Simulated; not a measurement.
# GaN: scans of the energy surface

This session takes GaN and sets out to get the zone-centre phonons and freeze in mode 4 at growing amplitude.

The COD entry's cell or inner coordinates are ideal or old and differ from later refinements, so a difference from it is no clean test against experiment.

Computed with an electronic-structure code (DFT r2SCAN, scalar-relativistic, plane waves, PAW, unless a step's input says otherwise).

1 further run of the same task is left out (set aside as unsound or not needed).

## Step 1: The structure to begin with

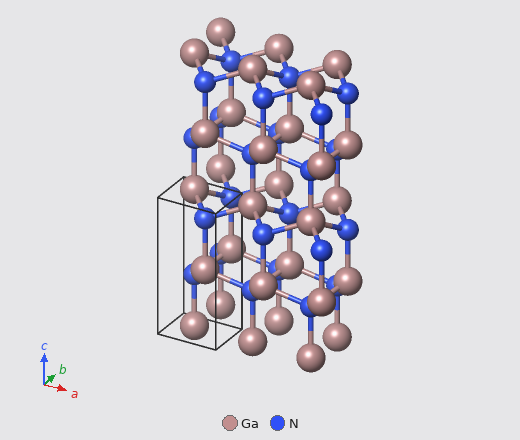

Start, viewed slightly off an axis; gallium pink, nitrogen blue. 3×2×2 cells are drawn. Atoms on the faces are drawn again on the opposite ones.

As a file:

```
Ga N
1.0
     3.18310    0.00000    0.00000
    -1.59155    2.75664    0.00000
     0.00000    0.00000    5.18360
Ga N
2 2
Direct
  0.33333 0.66667 0.99911
  0.66667 0.33333 0.49911
  0.33333 0.66667 0.37589
  0.66667 0.33333 0.87589
```

It is the result of an earlier relaxation at this level (volume 11.37 Å³/atom; gap on the mesh: 2.35 eV).

## Step 2: The undisturbed cell

input.yaml reads:

```yaml
crystal:
  lattice:
    - [3.1830984305, 0.0, 0.0]
    - [-1.5915492153, 2.7566441036, 0.0]
    - [0.0, 0.0, 5.183596235]
  atoms:
    - { symbol: Ga, position: [0.3333333333, 0.6666666667, 0.9991101043] }
    - { symbol: Ga, position: [0.6666666667, 0.3333333333, 0.4991101043] }
    - { symbol: "N", position: [0.3333333333, 0.6666666667, 0.3758898957] }
    - { symbol: "N", position: [0.6666666667, 0.3333333333, 0.8758898957] }
basis:
  ecutwfc: 500
kpoints:
  mp_grid: { grid: [12, 12, 6] }
hamiltonian:
  xc: r2scan
scf:
  occupations: { method: gaussian, width: 0.05 }
output:
  forces: true
  stress: true
  eigenvalues: true
```

Run with:

```console
> dft run input.yaml --threads 2 --pin off --max-ram 5120MiB --backend cpu --events-out ev --progress --plain --runs-dir out
```

What it wrote, cut to the lines that bear on the results:

```text
Warning: RAYON_NUM_THREADS=2 ignored (pool sized by the plan → 2); use --threads N
[...]
Pseudopotentials: kind: paw
Pseudopotential: Ga, paw, valence charge 13, recommended cutoff 500 eV (meta_gga), Ga.paw
Pseudopotential: N, paw, valence charge 5, recommended cutoff 500 eV (meta_gga), N.paw
Functional definition: r2SCAN
[...]
Crystal: 4 atoms, lattice volume = 45.484 Å³
Basis set: ecut = 500 eV, 1129 PW (Γ), exchange–correlation on 96×96×160 points (64 copies of the dense FFT grid, shifted against one another)
Bands: 22, of which v1, the nominal top of the filled ones, is band 18 counted from 1 (17 counted from 0)
Symmetry: 12 space group operations
Space group: P63mc (ITA 186), of the structure as read, at distance tolerance 3.6e-5 Å
k-points: 76 of 864 (time reversal used)
[...]
SCF iter   1: F=—  HF=-8352.711599 eV  |F-HF|=—  |Δ(HF+E_count)|=         —  Δρ=1.25e-2  dr2=2.67e-2  dr2_τ=1.92e-1  ethr=1.77e-3  ⟨swp⟩=4.9  Hψ=6722  notcnv=0
[...]
SCF iter   8: F=-8352.774451 eV  HF=-8352.774451 eV  |F-HF|=1.71e-8  |Δ(HF+E_count)|=   2.25e-8  Δρ=8.12e-6  dr2=2.96e-8  dr2_τ=5.19e-10  ethr=2.78e-10  ⟨swp⟩=4.0  Hψ=5144  notcnv=0
[...]
SCF converged after 8 iterations
Free energy (F): -8352.774451 eV
[...]
E sigma→0 (E₀):  -8352.774451 eV
Fermi energy:    10.662490 eV
[...]
--- Forces (eV/Å), atoms counted from 1 ---
  atom   1  Ga    -0.00000000    -0.00000000     0.00018398
  atom   2  Ga     0.00000000     0.00000000     0.00018398
  atom   3  N     -0.00000000    -0.00000000    -0.00016976
  atom   4  N     -0.00000000    -0.00000000    -0.00016976
[...]
--- Stress (GPa, compression-positive) ---
        0.003395      -0.000000       0.000000
       -0.000000       0.003395       0.000000
        0.000000      -0.000000       0.003853
  P = ⅓ Tr σ = 0.0035 GPa (0.035 kbar)
--- Band table (eV; the first three rows and the last of 76) ---
  k-point 0: bands = ["-7.3241", "-6.3458", "-4.4042", "-4.3889", "-4.3889", "-4.3216", "-4.3216", "-4.1092", "-4.1092", "-4.0118", "-4.0118", "-2.8748", "2.2941", "8.4193", "8.4193", "9.4507", "9.4867", "9.4867", "11.8376", "14.3213", "19.4576", "20.0865"]
[...]
```

It took 21 s on 2 threads of Intel Xeon at 2.50GHz (Skylake/Cascade Lake), shared host; peak memory 0.52 GiB.

The reference gives a free energy of -8352.7745 eV, pressure 0.00 GPa, largest force 0.000 eV/Å and gap on the mesh 2.35 eV.

## Step 3: Harmonic modes of this cell

Edit input.yaml of step 2 so:

```diff
@@ -19,4 +19,8 @@
 output:
-  forces: true
-  stress: true
   eigenvalues: true
+phonons:
+  method: fd
+  supercell: [1, 1, 1]
+  amplitude: 0.02
+  eigenvectors: true
+  dielectric: false
```

Run with:

```console
> dft run input.yaml --threads 2 --pin off --max-ram 5120MiB --backend cpu --events-out ev --progress --plain --runs-dir out
```

What it wrote, cut to the lines that bear on the results:

```text
Warning: RAYON_NUM_THREADS=2 ignored (pool sized by the plan → 2); use --threads N
[...]
Pseudopotentials: kind: paw
Pseudopotential: Ga, paw, valence charge 13, recommended cutoff 500 eV (meta_gga), Ga.paw
Pseudopotential: N, paw, valence charge 5, recommended cutoff 500 eV (meta_gga), N.paw
Functional definition: r2SCAN
[...]
Crystal: 4 atoms, lattice volume = 45.484 Å³
Basis set: ecut = 500 eV, 1129 PW (Γ), exchange–correlation on 120×120×200 points (125 copies of the dense FFT grid, shifted against one another)
Bands: 22, of which v1, the nominal top of the filled ones, is band 18 counted from 1 (17 counted from 0)
Symmetry: 12 space group operations
k-points: 76 of 864 (time reversal used)
[...]
SCF iter   1: F=—  HF=-8352.711585 eV  |F-HF|=—  |Δ(HF+E_count)|=         —  Δρ=1.25e-2  dr2=2.67e-2  dr2_τ=1.92e-1  ethr=1.77e-3  ⟨swp⟩=4.9  Hψ=6722  notcnv=0
[...]
Symmetry: 2 space group operations
[...]
  atom   1  Ga    -0.00000000    -0.00000000     0.00018218
  atom   2  Ga     0.00000000     0.00000000     0.00018218
  atom   3  N     -0.00000000     0.00000000    -0.00018040
  atom   4  N      0.00000000     0.00000000    -0.00018040
[...]
--- Band table (eV; the first three rows and the last of 76) ---
[... band rows left out ...]
[...]
--- Phonons: 4 displaced members + reference (amplitude 0.02 Å, Σ member SCF iterations 31) ---
  symmetry images taken by strict's conditions (phonons.symmetry_images: auto; settled by no image being taken that strict refuses)
  ASR residual: 9.989e-3 → 0.000e0 eV/Å²; symmetrization residual: 9.942e-3 eV/Å²
  largest component of a force at the reference: 1.8e-4 eV/Å
  ASR residual per site (eV/Å²): 9.96e-3 9.96e-3 9.99e-3 9.99e-3
  Γ frequencies (cm⁻¹): 0.00 0.00 0.00 142.45 142.45 335.53 530.43 553.92 553.92 563.87 563.87 696.53
  density of states and harmonic sums: on the 22×22×12 q-mesh, interpolated from the force constants of a 1×1×1 supercell (no non-analytic term)
  largest difference from the sums on the solved wave vectors: F 3.17e-1 eV, S 5.76e-4 and C_V 2.58e-4 eV/K
[...]
```

Run time: 4.4 min. Hardware: 2 threads of Intel Xeon at 2.50GHz (Skylake/Cascade Lake), shared host; peak memory 0.82 GiB.

Wavenumbers in cm⁻¹, from the file of eigenvectors (i: imaginary; no LO–TO term): 1: 0, 2: 0, 3: 0, 4: 142, 5: 142, 6: 336, 7: 530, 8: 554, 9: 554, 10: 564, 11: 564, 12: 697. Three modes near zero are the rigid translations.

## Step 4: Next: a frozen normal mode

Mode 4 of the phonon run on this cell, counted from the lowest, is frozen in: each atom moves by x times its row below, so x is the largest displacement.

```
atom      ux      uy     uz
 Ga1   0.707   0.707  0.000
 Ga2  -0.707  -0.707  0.000
  N3  -0.570  -0.570  0.000
  N4   0.570   0.570  0.000
```

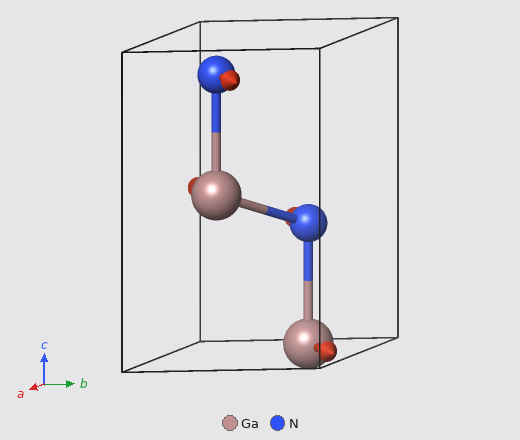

The mode's pattern as arrows, enlarged. Each atom of the cell is drawn once.

## Step 5: x = -0.300 Å

input.yaml reads:

```yaml
crystal:
  lattice:
    - [3.1830984305, 0.0, 0.0]
    - [-1.5915492153, 2.7566441036, 0.0]
    - [0.0, 0.0, 5.183596235]
  atoms:
    - { symbol: Ga, position: [0.2282135801, 0.5897136664, 0.9991101043] }
    - { symbol: Ga, position: [0.7717864199, 0.4102863336, 0.4991101043] }
    - { symbol: "N", position: [0.4180799155, 0.7287054706, 0.3758898957] }
    - { symbol: "N", position: [0.5819200845, 0.2712945294, 0.8758898957] }
basis:
  ecutwfc: 500
kpoints:
  mp_grid: { grid: [12, 12, 6] }
hamiltonian:
  xc: r2scan
scf:
  occupations: { method: gaussian, width: 0.05 }
output:
  forces: true
  stress: true
  eigenvalues: true
```

Run with:

```console
> dft run input.yaml --threads 2 --pin off --max-ram 5120MiB --backend cpu --events-out ev --progress --plain --runs-dir out
```

What it wrote, cut to the lines that bear on the results:

```text
Warning: RAYON_NUM_THREADS=2 ignored (pool sized by the plan → 2); use --threads N
[...]
Pseudopotentials: kind: paw
Pseudopotential: Ga, paw, valence charge 13, recommended cutoff 500 eV (meta_gga), Ga.paw
Pseudopotential: N, paw, valence charge 5, recommended cutoff 500 eV (meta_gga), N.paw
Functional definition: r2SCAN
[...]
Crystal: 4 atoms, lattice volume = 45.484 Å³
Basis set: ecut = 500 eV, 1129 PW (Γ), exchange–correlation on 96×96×160 points (64 copies of the dense FFT grid, shifted against one another)
Bands: 22, of which v1, the nominal top of the filled ones, is band 18 counted from 1 (17 counted from 0)
Symmetry: 2 space group operations
Space group: P21 (ITA 4), of the structure as read, at distance tolerance 3.6e-5 Å
k-points: 296 of 864 (time reversal used)
[...]
SCF iter   1: F=—  HF=-8352.148816 eV  |F-HF|=—  |Δ(HF+E_count)|=         —  Δρ=1.22e-2  dr2=2.67e-2  dr2_τ=1.80e-1  ethr=1.77e-3  ⟨swp⟩=5.1  Hψ=26373  notcnv=0
[...]
SCF iter   8: F=-8352.211076 eV  HF=-8352.211076 eV  |F-HF|=1.08e-8  |Δ(HF+E_count)|=   2.00e-8  Δρ=6.49e-6  dr2=1.93e-8  dr2_τ=3.07e-10  ethr=2.78e-10  ⟨swp⟩=4.0  Hψ=20102  notcnv=0
[...]
SCF converged after 8 iterations
Free energy (F): -8352.211076 eV
[...]
E sigma→0 (E₀):  -8352.211076 eV
Fermi energy:    10.627033 eV
[...]
--- Forces (eV/Å), atoms counted from 1 ---
  atom   1  Ga     1.38638868     1.09205450     0.36872610
  atom   2  Ga    -1.38638868    -1.09205450     0.36872610
  atom   3  N     -0.05505826    -0.22581673    -0.36870707
  atom   4  N      0.05505826     0.22581673    -0.36870707
[...]
--- Stress (GPa, compression-positive) ---
       -1.757782      -2.160780       0.000000
       -2.160778      -2.303702       0.000000
        0.000000       0.000000      -0.673071
  P = ⅓ Tr σ = -1.5782 GPa (-15.782 kbar)
--- Band table (eV; the first three rows and the last of 296) ---
[... band rows left out ...]
[...]
```

Wall time 75 s (2 threads of Intel Xeon at 2.50GHz (Skylake/Cascade Lake), shared host); peak memory 0.73 GiB.

## Step 6: Point x = 0.225 Å

input.yaml reads:

```yaml
crystal:
  lattice:
    - [3.1830984305, 0.0, 0.0]
    - [-1.5915492153, 2.7566441036, 0.0]
    - [0.0, 0.0, 5.183596235]
  atoms:
    - { symbol: Ga, position: [0.4121731482, 0.7243814168, 0.9991101043] }
    - { symbol: Ga, position: [0.5878268518, 0.2756185832, 0.4991101043] }
    - { symbol: "N", position: [0.2697733967, 0.6201375637, 0.3758898957] }
    - { symbol: "N", position: [0.7302266033, 0.3798624363, 0.8758898957] }
basis:
  ecutwfc: 500
kpoints:
  mp_grid: { grid: [12, 12, 6] }
hamiltonian:
  xc: r2scan
scf:
  occupations: { method: gaussian, width: 0.05 }
output:
  forces: true
  stress: true
  eigenvalues: true
```

Run with:

```console
> dft run input.yaml --threads 2 --pin off --max-ram 5120MiB --backend cpu --events-out ev --progress --plain --runs-dir out
```

What it wrote, cut to the lines that bear on the results:

```text
Warning: RAYON_NUM_THREADS=2 ignored (pool sized by the plan → 2); use --threads N
[...]
Pseudopotentials: kind: paw
Pseudopotential: Ga, paw, valence charge 13, recommended cutoff 500 eV (meta_gga), Ga.paw
Pseudopotential: N, paw, valence charge 5, recommended cutoff 500 eV (meta_gga), N.paw
Functional definition: r2SCAN
[...]
Crystal: 4 atoms, lattice volume = 45.484 Å³
Basis set: ecut = 500 eV, 1129 PW (Γ), exchange–correlation on 96×96×160 points (64 copies of the dense FFT grid, shifted against one another)
Bands: 22, of which v1, the nominal top of the filled ones, is band 18 counted from 1 (17 counted from 0)
Symmetry: 2 space group operations
Space group: P21 (ITA 4), of the structure as read, at distance tolerance 3.6e-5 Å
k-points: 296 of 864 (time reversal used)
[...]
SCF iter   1: F=—  HF=-8352.419395 eV  |F-HF|=—  |Δ(HF+E_count)|=         —  Δρ=1.24e-2  dr2=2.66e-2  dr2_τ=1.84e-1  ethr=1.77e-3  ⟨swp⟩=5.0  Hψ=26243  notcnv=0
[...]
SCF iter   8: F=-8352.481387 eV  HF=-8352.481387 eV  |F-HF|=1.33e-8  |Δ(HF+E_count)|=   2.15e-8  Δρ=7.14e-6  dr2=2.33e-8  dr2_τ=3.87e-10  ethr=2.78e-10  ⟨swp⟩=4.0  Hψ=20119  notcnv=0
[...]
SCF converged after 8 iterations
Free energy (F): -8352.481387 eV
[...]
E sigma→0 (E₀):  -8352.481387 eV
Fermi energy:    10.637185 eV
[...]
--- Forces (eV/Å), atoms counted from 1 ---
  atom   1  Ga    -0.66700443    -0.83457706     0.24914811
  atom   2  Ga     0.66700443     0.83457706     0.24914811
  atom   3  N      0.25505924     0.16216535    -0.24912489
  atom   4  N     -0.25505924    -0.16216535    -0.24912489
[...]
--- Stress (GPa, compression-positive) ---
       -1.218413      -1.594215       0.000000
       -1.594212      -0.766846       0.000000
        0.000000       0.000000      -1.237287
  P = ⅓ Tr σ = -1.0742 GPa (-10.742 kbar)
--- Band table (eV; the first three rows and the last of 296) ---
[... band rows left out ...]
[...]
```

It took 74 s on 2 threads of Intel Xeon at 2.50GHz (Skylake/Cascade Lake), shared host; peak memory 0.72 GiB.

## Step 7: Point x = -0.150 Å

input.yaml reads:

```yaml
crystal:
  lattice:
    - [3.1830984305, 0.0, 0.0]
    - [-1.5915492153, 2.7566441036, 0.0]
    - [0.0, 0.0, 5.183596235]
  atoms:
    - { symbol: Ga, position: [0.2807734567, 0.6281901665, 0.9991101043] }
    - { symbol: Ga, position: [0.7192265433, 0.3718098335, 0.4991101043] }
    - { symbol: "N", position: [0.3757066244, 0.6976860686, 0.3758898957] }
    - { symbol: "N", position: [0.6242933756, 0.3023139314, 0.8758898957] }
basis:
  ecutwfc: 500
kpoints:
  mp_grid: { grid: [12, 12, 6] }
hamiltonian:
  xc: r2scan
scf:
  occupations: { method: gaussian, width: 0.05 }
output:
  forces: true
  stress: true
  eigenvalues: true
```

Run with:

```console
> dft run input.yaml --threads 2 --pin off --max-ram 5120MiB --backend cpu --events-out ev --progress --plain --runs-dir out
```

What it wrote, cut to the lines that bear on the results:

```text
[...]
SCF converged after 8 iterations
Free energy (F): -8352.637711 eV
[...]
E sigma→0 (E₀):  -8352.637711 eV
Fermi energy:    10.683387 eV
[...]
--- Forces (eV/Å), atoms counted from 1 ---
  atom   1  Ga     0.63029203     0.55400984     0.12167163
  atom   2  Ga    -0.63029203    -0.55400984     0.12167163
  atom   3  N     -0.05916026    -0.09916365    -0.12165632
  atom   4  N      0.05916026     0.09916365    -0.12165632
[...]
--- Stress (GPa, compression-positive) ---
       -0.244133      -0.369981       0.000000
       -0.369980      -0.702476       0.000000
        0.000000       0.000000      -0.583055
  P = ⅓ Tr σ = -0.5099 GPa (-5.099 kbar)
--- Band table (eV; the first three rows and the last of 296) ---
  k-point 0: bands = ["-7.3142", "-6.3118", "-4.4497", "-4.4248", "-4.3917", "-4.3589", "-4.3070", "-4.1686", "-4.1031", "-4.0721", "-4.0227", "-2.9285", "2.3517", "8.4052", "8.5234", "9.3116", "9.5067", "9.6031", "11.7637", "14.3275", "19.0428", "19.5543"]
[...]
```

Run time: 75 s. Hardware: 2 threads of Intel Xeon at 2.50GHz (Skylake/Cascade Lake), shared host; peak memory 0.72 GiB.

## Step 8: Point x = 0.075 Å

input.yaml reads:

```yaml
crystal:
  lattice:
    - [3.1830984305, 0.0, 0.0]
    - [-1.5915492153, 2.7566441036, 0.0]
    - [0.0, 0.0, 5.183596235]
  atoms:
    - { symbol: Ga, position: [0.3596132716, 0.6859049167, 0.9991101043] }
    - { symbol: Ga, position: [0.6403867284, 0.3140950833, 0.4991101043] }
    - { symbol: "N", position: [0.3121466878, 0.6511569657, 0.3758898957] }
    - { symbol: "N", position: [0.6878533122, 0.3488430343, 0.8758898957] }
basis:
  ecutwfc: 500
kpoints:
  mp_grid: { grid: [12, 12, 6] }
hamiltonian:
  xc: r2scan
scf:
  occupations: { method: gaussian, width: 0.05 }
output:
  forces: true
  stress: true
  eigenvalues: true
```

Run with:

```console
> dft run input.yaml --threads 2 --pin off --max-ram 5120MiB --backend cpu --events-out ev --progress --plain --runs-dir out
```

What it wrote, cut to the lines that bear on the results:

```text
Warning: RAYON_NUM_THREADS=2 ignored (pool sized by the plan → 2); use --threads N
[...]
Pseudopotentials: kind: paw
Pseudopotential: Ga, paw, valence charge 13, recommended cutoff 500 eV (meta_gga), Ga.paw
Pseudopotential: N, paw, valence charge 5, recommended cutoff 500 eV (meta_gga), N.paw
Functional definition: r2SCAN
[...]
Crystal: 4 atoms, lattice volume = 45.484 Å³
Basis set: ecut = 500 eV, 1129 PW (Γ), exchange–correlation on 96×96×160 points (64 copies of the dense FFT grid, shifted against one another)
Bands: 22, of which v1, the nominal top of the filled ones, is band 18 counted from 1 (17 counted from 0)
Symmetry: 2 space group operations
Space group: P21 (ITA 4), of the structure as read, at distance tolerance 3.6e-5 Å
k-points: 296 of 864 (time reversal used)
[...]
SCF iter   1: F=—  HF=-8352.678913 eV  |F-HF|=—  |Δ(HF+E_count)|=         —  Δρ=1.25e-2  dr2=2.67e-2  dr2_τ=1.91e-1  ethr=1.77e-3  ⟨swp⟩=4.9  Hψ=26149  notcnv=0
[...]
SCF iter   8: F=-8352.741651 eV  HF=-8352.741651 eV  |F-HF|=1.49e-8  |Δ(HF+E_count)|=   2.23e-8  Δρ=7.58e-6  dr2=2.60e-8  dr2_τ=4.30e-10  ethr=2.78e-10  ⟨swp⟩=4.0  Hψ=20098  notcnv=0
[...]
SCF converged after 8 iterations
Free energy (F): -8352.741651 eV
[...]
E sigma→0 (E₀):  -8352.741651 eV
Fermi energy:    10.678597 eV
[...]
--- Forces (eV/Å), atoms counted from 1 ---
  atom   1  Ga    -0.25724598    -0.27649443     0.03292807
  atom   2  Ga     0.25724598     0.27649443     0.03292807
  atom   3  N      0.05606916     0.04624487    -0.03290744
  atom   4  N     -0.05606916    -0.04624487    -0.03290744
[...]
--- Stress (GPa, compression-positive) ---
       -0.236833      -0.278351       0.000000
       -0.278349       0.023251       0.000000
        0.000000       0.000000      -0.191530
  P = ⅓ Tr σ = -0.1350 GPa (-1.350 kbar)
--- Band table (eV; the first three rows and the last of 296) ---
[... band rows left out ...]
[...]
```

It took 81 s on 2 threads of Intel Xeon at 2.50GHz (Skylake/Cascade Lake), shared host; peak memory 0.73 GiB.

## Step 9: Results of the scan

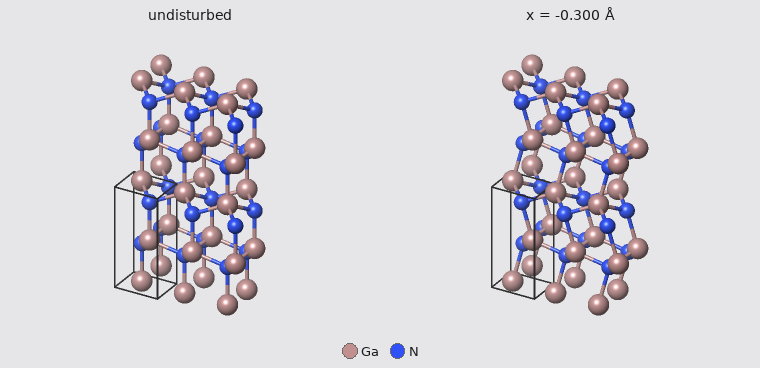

The undisturbed cell and the costliest point of the scan, at one scale, with neighbouring cells.

Collected from the runs (energy zero: the undisturbed cell):

```csv
x (Å),ΔE (meV/cell),force along the mode (eV/Å),pressure (GPa),gap on the mesh (eV)
-0.300,563.4,3.825,-1.6,1.85
-0.150,136.7,1.855,-0.5,2.16
0.000,0.0,0.000,0.0,2.35
0.075,32.8,-0.871,-0.1,2.28
0.225,293.1,-2.599,-1.1,2.10
```

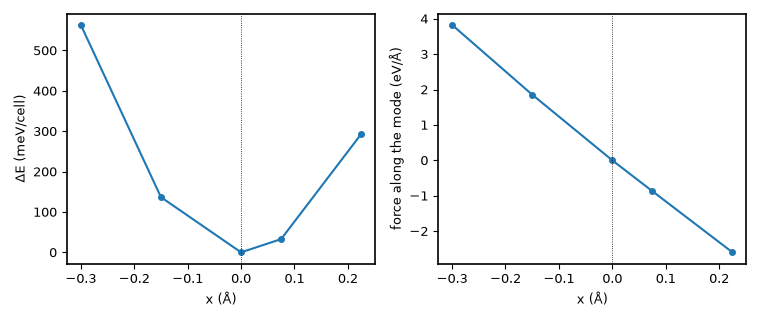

ΔE and force along the mode along the scan.

## Step 10: Outcome

| quantity | value |
| --- | --- |
| modes | 12 from 0 to 697 cm⁻¹ |
| harmonic wavenumber of the mode (frozen normal mode) | 142 cm⁻¹ |
| the same from the force at an amplitude of 0.075 Å (frozen normal mode) | 142 cm⁻¹ |

What this shows: Normal modes: no mode of this cell is imaginary beyond 10 cm⁻¹; other wave vectors were not probed. Frozen normal mode: the force at the smallest amplitude gives 142 cm⁻¹ against 142 cm⁻¹ from the phonon run, so the curve is close to a parabola there. No sampled point lies below the undisturbed cell. The gap on the mesh stays between 1.85 and 2.35 eV.
